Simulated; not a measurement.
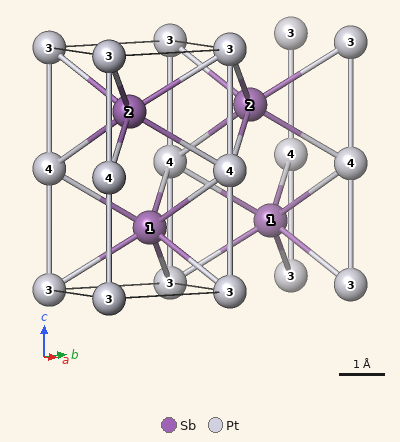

*The input geometry (ball-and-stick view of the cell of the calculation, repeated 1 × 2 × 1, seen at an oblique angle; atoms are numbered from 1 in the order of the input). An atom can appear more than once, as a periodic image.*

# Run report: SbPt, geometry relaxation (part 1 of 2)

System: SbPt (P6₃/mmc, 4 atoms in the cell).
Method: DFT PBEsol, scalar-relativistic, plane waves, PAW, no spin polarisation.

The structure was made by swapping elements on the sites of another compound; it need not be a known phase. It belongs to a series of runs on one base structure; here: Sn -> Sb on all its sites, cell and atoms relaxed. Figures and captions count atoms from 1; the log counts them from 0 in places.

## The input
```yaml
crystal:
  lattice:
    - [4.1240993099, 0.0, 0.0]
    - [-2.062049655, 3.5715747701, 0.0]
    - [0.0, 0.0, 5.439208048]
  atoms:
    - { symbol: Sb, position: [0.3333333333, 0.6666666667, 0.25] }
    - { symbol: Sb, position: [0.6666666667, 0.3333333333, 0.75] }
    - { symbol: Pt, position: [0.0, 0.0, 0.0] }
    - { symbol: Pt, position: [0.0, 0.0, 0.5] }
basis:
  ecutwfc: 420
kpoints:
  mp_grid: { grid: [12, 12, 8] }
hamiltonian:
  xc: pbesol
scf:
  occupations: { method: gaussian, width: 0.1 }
output:
  forces: true
  stress: true
  eigenvalues: true
relax:
  adjacent_minimum: "off"
  f_tol: 0.01
  max_steps: 60
  cell: { stress_tol: 0.1 }
```

Run as:
```bash
dft run input.yaml --threads 1 --pin off --max-ram 2560MiB --backend cpu --events-out ev --progress --plain --runs-dir out
```

## Output
```
Engine: dft, aarch64-unknown-linux-gnu
Pseudopotentials: kind: paw
Pseudopotential: Sb, paw, valence charge 15, recommended cutoff 420 eV (normal), Sb.paw
Pseudopotential: Pt, paw, valence charge 18, recommended cutoff 420 eV (normal), Pt.paw
Functional definition: PBEsol
  exchange = pbesol_x
  correlation = pbesol_c
Crystal: 4 atoms, lattice volume = 80.117 Å³
Basis set: ecut = 420 eV, 1555 PW (Γ), exchange–correlation on 60×60×80 points (8 copies of the dense FFT grid, shifted against one another)
Bands: 40, of which v1, the nominal top of the filled ones, is band 33 counted from 1 (32 counted from 0)
Symmetry: 24 space group operations
Space group: P63/mmc (ITA 194), of the structure as read, at distance tolerance 4.3e-5 Å
k-points: 95 of 1152
Non-local potential: Sb, projectors of the file, l = 0: 2, l = 1: 2, l = 2: 2, l = 3: 2
Non-local potential: Pt, projectors of the file, l = 0: 3, l = 1: 2, l = 2: 2, l = 3: 1
PAW form: soft (Blöchl's): semilocal exchange-correlation on the pseudo side does not see the compensation charge
PAW frozen core: Sb, regenerated for the run's functional, and the local potential with it (the file was generated under x = pbe(κ = 0.804, μ = 0.2195149727645171), c = pbe(β = 0.06672455060314922))
PAW frozen core: Pt, regenerated for the run's functional, and the local potential with it (the file was generated under x = pbe(κ = 0.804, μ = 0.2195149727645171), c = pbe(β = 0.06672455060314922))
PAW one-centre angular grid: Sb, 590 points (default); XC on 64 Gauss nodes
PAW one-centre angular grid: Pt, 590 points (default); XC on 64 Gauss nodes
Initial density: superposition of atomic densities (neutral atoms: chi_scale 0, normalization atom), corrected by the library's trained network
Initial wavefunctions: pseudopotential atomic-orbital guess
Functional: x = pbesol(κ = 0.804, μ = 0.12345679012345678), c = pbesol(β = 0.046)
SCF iter   1: F=—  HF=-37585.436120 eV  |F-HF|=—  |Δ(HF+E_count)|=         —  Δρ=5.39e-3  dr2=1.65e-2  ethr=1.77e-3  ⟨swp⟩=6.3  Hψ=14899  notcnv=0  defer=6
preconditioner: auto → LDOS  [metal: Δε(μ)=0.041 eV  Ē_g=18.640 eV  σ=0.100 eV  W_gap=0.23  n_scr=22 (ndim 8)  ℏωp=29.3 eV  f_vac=0.013  D(μ)=1.62/eV (n_scr^D=8)  β→1.0]
SCF iter   2: F=—  HF=-37585.435004 eV  |F-HF|=—  |Δ(HF+E_count)|=   1.12e-3  Δρ=3.05e-3  dr2=7.50e-3  ethr=2.50e-5  ⟨swp⟩=2.0  Hψ=7460  notcnv=0  defer=18
SCF iter   3: F=—  HF=-37585.432473 eV  |F-HF|=—  |Δ(HF+E_count)|=   2.53e-3  Δρ=3.44e-4  dr2=4.66e-5  ethr=1.14e-5  ⟨swp⟩=2.1  Hψ=6006  notcnv=0  defer=18
SCF iter   4: F=—  HF=-37585.432468 eV  |F-HF|=—  |Δ(HF+E_count)|=   5.01e-6  Δρ=3.93e-5  dr2=7.25e-7  ethr=7.07e-8  ⟨swp⟩=2.0  Hψ=6546  notcnv=0  defer=18
iter 5 did not close the SCF: its close was put off for the readings that it lacked (scf_convergence_deferred on its scf_iter line)
SCF iter   5: F=-37585.432468 eV  HF=-37585.432468 eV  |F-HF|=5.51e-9  |Δ(HF+E_count)|=   3.04e-8  Δρ=6.69e-6  dr2=1.78e-8  ethr=1.10e-9  ⟨swp⟩=2.0  Hψ=6544  notcnv=0  defer=18
SCF iter   6: F=-37585.432468 eV  HF=-37585.432468 eV  |F-HF|=2.91e-10  |Δ(HF+E_count)|=  1.09e-10  Δρ=1.35e-6  dr2=5.68e-10  ethr=2.70e-11  ⟨swp⟩=6.0  Hψ=16214  notcnv=0
SCF 1 converged in 6 iterations: F = -37585.432468 eV  dr2 = 5.68e-10
  greatest PAW one-centre occupation: 1.000 electrons in one spin orbital (limit 2), on the Pt atom at site 3 (counted from 0), in its partial waves of l = 0
relax step   1: F+E_penalty+E_count = -37585.43246787 eV  Δ(F+E_penalty+E_count) = +0.000e0 eV  max|allowed force component| = 8.095e-18 eV/Å  Δτ_max = 0.0000 Å  P = +4.173 GPa  Ω = 80.117 Å³  (6 SCF iters, dr2 threshold 1.00e-7 eV, accepted)
Crystal: 4 atoms, lattice volume = 86.530 Å³
Basis set: ecut = 420 eV, 1681 PW (Γ), exchange–correlation on 60×60×80 points (8 copies of the dense FFT grid, shifted against one another)
Initial density: handed on by an earlier stage of this run
Initial wavefunctions: those handed on with the density
iter 1 solved again at ethr=1.02e-4 eV; its pass at ethr=3.10e-3 eV (dr2=6.74e-2 eV) is discarded
SCF iter   1: F=—  HF=-37585.388042 eV  |F-HF|=—  |Δ(HF+E_count)|=         —  Δρ=7.10e-3  dr2=6.89e-2  ethr=1.02e-4  ⟨swp⟩=1.2  Hψ=17650  notcnv=0
preconditioner: auto → LDOS  [metal: Δε(μ)=0.005 eV  Ē_g=8.281 eV  σ=0.100 eV  W_gap=0.03  n_scr=22 (ndim 8)  ℏωp=21.9 eV  f_vac=0.023  D(μ)=2.02/eV (n_scr^D=20)  β→1.0]
SCF iter   2: F=—  HF=-37585.377387 eV  |F-HF|=—  |Δ(HF+E_count)|=   1.07e-2  Δρ=2.86e-3  dr2=7.20e-3  ethr=1.02e-4  ⟨swp⟩=2.0  Hψ=5321  notcnv=0
SCF iter   3: F=—  HF=-37585.375943 eV  |F-HF|=—  |Δ(HF+E_count)|=   1.44e-3  Δρ=8.60e-4  dr2=6.65e-4  ethr=1.09e-5  ⟨swp⟩=2.1  Hψ=6732  notcnv=0
SCF iter   4: F=—  HF=-37585.375775 eV  |F-HF|=—  |Δ(HF+E_count)|=   1.68e-4  Δρ=1.19e-4  dr2=1.67e-5  ethr=1.01e-6  ⟨swp⟩=2.2  Hψ=5572  notcnv=0
SCF iter   5: F=—  HF=-37585.375769 eV  |F-HF|=—  |Δ(HF+E_count)|=   6.54e-6  Δρ=2.39e-5  dr2=3.15e-7  ethr=6.06e-10  ⟨swp⟩=5.1  Hψ=19078  notcnv=0
SCF iter   6: F=-37585.375769 eV  HF=-37585.375769 eV  |F-HF|=1.24e-9  |Δ(HF+E_count)|=   7.59e-8  Δρ=3.51e-6  dr2=8.23e-9  ethr=4.77e-10  ⟨swp⟩=2.4  Hψ=13485  notcnv=0
SCF 2 converged in 6 iterations: F = -37585.375769 eV  dr2 = 8.23e-9
relax step   2: F+E_penalty+E_count = -37585.37576879 eV  Δ(F+E_penalty+E_count) = +5.670e-2 eV  max|allowed force component| = 1.850e-17 eV/Å  Δτ_max = 0.0000 Å  P = -6.122 GPa  Ω = 86.530 Å³  energy of the carried Pulay correction = -2.611e-3 eV  (6 SCF iters, dr2 threshold 4.00e-7 eV, rejected (line search))
Crystal: 4 atoms, lattice volume = 82.621 Å³
Basis set: ecut = 420 eV, 1597 PW (Γ), exchange–correlation on 60×60×80 points (8 copies of the dense FFT grid, shifted against one another)
iter 1 solved again at ethr=3.11e-5 eV; its pass at ethr=3.10e-3 eV (dr2=2.05e-2 eV) is discarded
SCF iter   1: F=—  HF=-37585.464020 eV  |F-HF|=—  |Δ(HF+E_count)|=         —  Δρ=4.14e-3  dr2=2.10e-2  ethr=3.11e-5  ⟨swp⟩=1.2  Hψ=17269  notcnv=0
preconditioner: auto → LDOS  [metal: Δε(μ)=0.034 eV  Ē_g=8.563 eV  σ=0.100 eV  W_gap=0.19  n_scr=22 (ndim 8)  ℏωp=22.4 eV  f_vac=0.013  D(μ)=1.80/eV (n_scr^D=8)  β→1.0]
SCF iter   2: F=—  HF=-37585.460972 eV  |F-HF|=—  |Δ(HF+E_count)|=   3.05e-3  Δρ=2.02e-3  dr2=3.69e-3  ethr=3.11e-5  ⟨swp⟩=2.0  Hψ=5005  notcnv=0
SCF iter   3: F=—  HF=-37585.460151 eV  |F-HF|=—  |Δ(HF+E_count)|=   8.21e-4  Δρ=4.70e-4  dr2=1.85e-4  ethr=5.60e-6  ⟨swp⟩=2.1  Hψ=6707  notcnv=0
SCF iter   4: F=—  HF=-37585.460100 eV  |F-HF|=—  |Δ(HF+E_count)|=   5.11e-5  Δρ=5.39e-5  dr2=2.94e-6  ethr=2.81e-7  ⟨swp⟩=2.6  Hψ=6943  notcnv=0
SCF iter   5: F=—  HF=-37585.460111 eV  |F-HF|=—  |Δ(HF+E_count)|=   1.10e-5  Δρ=1.24e-5  dr2=9.26e-8  ethr=4.45e-9  ⟨swp⟩=2.0  Hψ=6119  notcnv=0
SCF iter   6: F=—  HF=-37585.460111 eV  |F-HF|=—  |Δ(HF+E_count)|=   1.04e-8  Δρ=1.74e-6  dr2=1.95e-9  ethr=1.40e-10  ⟨swp⟩=2.0  Hψ=6001  notcnv=0
SCF iter   7: F=-37585.460111 eV  HF=-37585.460111 eV  |F-HF|=2.91e-11  |Δ(HF+E_count)|=  8.73e-10  Δρ=3.54e-7  dr2=6.82e-11  ethr=1.00e-12  ⟨swp⟩=5.1  Hψ=14952  notcnv=0
SCF 3 converged in 7 iterations: F = -37585.460111 eV  dr2 = 6.82e-11
relax step   3: F+E_penalty+E_count = -37585.46011061 eV  Δ(F+E_penalty+E_count) = -2.764e-2 eV  max|allowed force component| = 1.388e-17 eV/Å  Δτ_max = 0.0000 Å  P = -0.401 GPa  Ω = 82.621 Å³  energy of the carried Pulay correction = -1.043e-3 eV  (7 SCF iters, accepted)
Crystal: 4 atoms, lattice volume = 82.385 Å³
Basis set: ecut = 420 eV, 1585 PW (Γ), exchange–correlation on 60×60×80 points (8 copies of the dense FFT grid, shifted against one another)
iter 1 solved again at ethr=1.19e-7 eV; its pass at ethr=3.10e-3 eV (dr2=7.82e-5 eV) is discarded
SCF iter   1: F=—  HF=-37585.460521 eV  |F-HF|=—  |Δ(HF+E_count)|=         —  Δρ=2.64e-4  dr2=8.67e-5  ethr=1.19e-7  ⟨swp⟩=2.0  Hψ=16388  notcnv=0
preconditioner: auto → LDOS  [metal: Δε(μ)=0.060 eV  Ē_g=8.608 eV  σ=0.100 eV  W_gap=0.33  n_scr=22 (ndim 8)  ℏωp=22.4 eV  f_vac=0.015  D(μ)=1.73/eV (n_scr^D=8)  β→1.0]
SCF iter   2: F=—  HF=-37585.460513 eV  |F-HF|=—  |Δ(HF+E_count)|=   7.99e-6  Δρ=1.38e-4  dr2=1.73e-5  ethr=1.19e-7  ⟨swp⟩=2.0  Hψ=5035  notcnv=0
SCF iter   3: F=—  HF=-37585.460509 eV  |F-HF|=—  |Δ(HF+E_count)|=   3.85e-6  Δρ=3.19e-5  dr2=8.71e-7  ethr=2.62e-8  ⟨swp⟩=2.0  Hψ=6725  notcnv=0
SCF iter   4: F=-37585.460509 eV  HF=-37585.460509 eV  |F-HF|=9.42e-9  |Δ(HF+E_count)|=   2.14e-7  Δρ=3.91e-6  dr2=1.56e-8  ethr=6.06e-10  ⟨swp⟩=5.1  Hψ=14299  notcnv=0
SCF 4 converged in 4 iterations: F = -37585.460509 eV  dr2 = 1.56e-8
  greatest PAW one-centre occupation: 1.000 electrons in one spin orbital (limit 2), on the Pt atom at site 2 (counted from 0), in its partial waves of l = 0
relax step   4: F+E_penalty+E_count = -37585.46050912 eV  Δ(F+E_penalty+E_count) = -3.985e-4 eV  max|allowed force component| = 1.388e-17 eV/Å  Δτ_max = 0.0000 Å  P = -0.004 GPa  Ω = 82.385 Å³  energy of the carried Pulay correction = -9.458e-4 eV  (4 SCF iters, dr2 threshold 4.00e-7 eV, accepted)
Initial wavefunctions: pseudopotential atomic-orbital guess (no wavefunctions were taken with the density)
iter 1 solved again at ethr=5.91e-8 eV; its pass at ethr=3.10e-3 eV (dr2=3.90e-5 eV) is discarded
SCF iter   1: F=—  HF=-37585.461375 eV  |F-HF|=—  |Δ(HF+E_count)|=         —  Δρ=6.93e-5  dr2=3.95e-7  ethr=5.91e-8  ⟨swp⟩=3.7  Hψ=24385  notcnv=0
preconditioner: auto → LDOS  [metal: Δε(μ)=0.060 eV  Ē_g=8.610 eV  σ=0.100 eV  W_gap=0.33  n_scr=22 (ndim 8)  ℏωp=22.4 eV  f_vac=0.015  D(μ)=1.72/eV (n_scr^D=8)  β→1.0]
SCF iter   2: F=—  HF=-37585.461382 eV  |F-HF|=—  |Δ(HF+E_count)|=   6.79e-6  Δρ=1.15e-5  dr2=7.72e-8  ethr=5.99e-10  ⟨swp⟩=2.0  Hψ=6927  notcnv=0
SCF iter   3: F=—  HF=-37585.461382 eV  |F-HF|=—  |Δ(HF+E_count)|=   2.44e-8  Δρ=3.37e-6  dr2=8.00e-9  ethr=1.17e-10  ⟨swp⟩=2.0  Hψ=6927  notcnv=0
SCF iter   4: F=-37585.461382 eV  HF=-37585.461382 eV  |F-HF|=1.46e-11  |Δ(HF+E_count)|=  8.00e-10  Δρ=4.91e-7  dr2=1.22e-10  ethr=1.00e-12  ⟨swp⟩=3.6  Hψ=16358  notcnv=0
SCF 5 converged in 4 iterations: F = -37585.461382 eV  dr2 = 1.22e-10
relax step   5: F+E_penalty+E_count = -37585.46138154 eV  Δ(F+E_penalty+E_count) = -8.724e-4 eV  max|allowed force component| = 1.850e-17 eV/Å  Δτ_max = 0.0000 Å  P = -0.014 GPa  Ω = 82.385 Å³  stress off target by 1.65e-2 GPa  SCF on the basis re-selected at this cell (its energy is not comparable with the rows above)  (4 SCF iters)
```

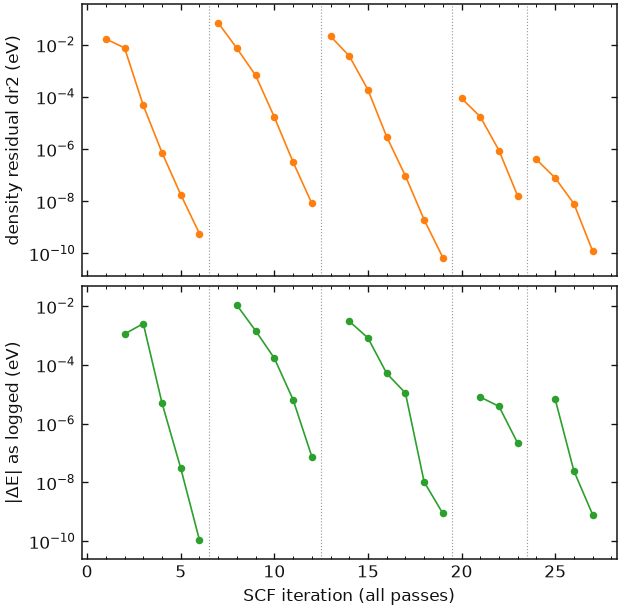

*Convergence of the self-consistent field: density residual dr2 and size of the energy change against the SCF iteration. The dotted lines part the SCF passes of the relaxation: geometry steps, rejected trials and re-solves on a re-selected basis.*

The 5 passes take 4 to 7 iterations each, 27 in all.

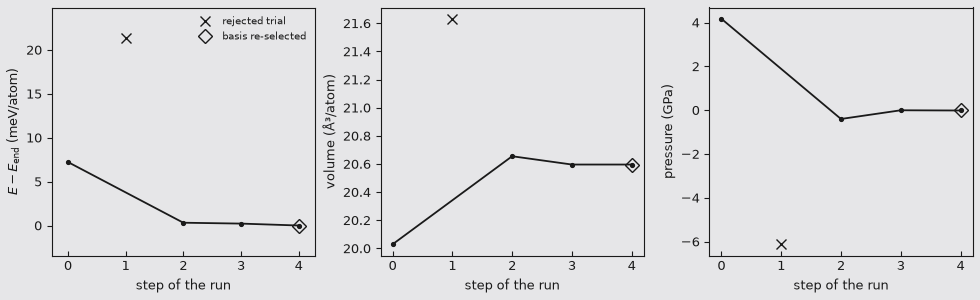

*Progress of the relaxation, step by step (the first geometry is step 0 here and step 1 in the log).*

The PBEsol cell relaxation behind this (4 atoms in its input) took 78 s (wall time) on one thread of Arm Neoverse V1, with a peak memory of 0.51 GiB. The host was shared, so the time is rough. The program was a development build.
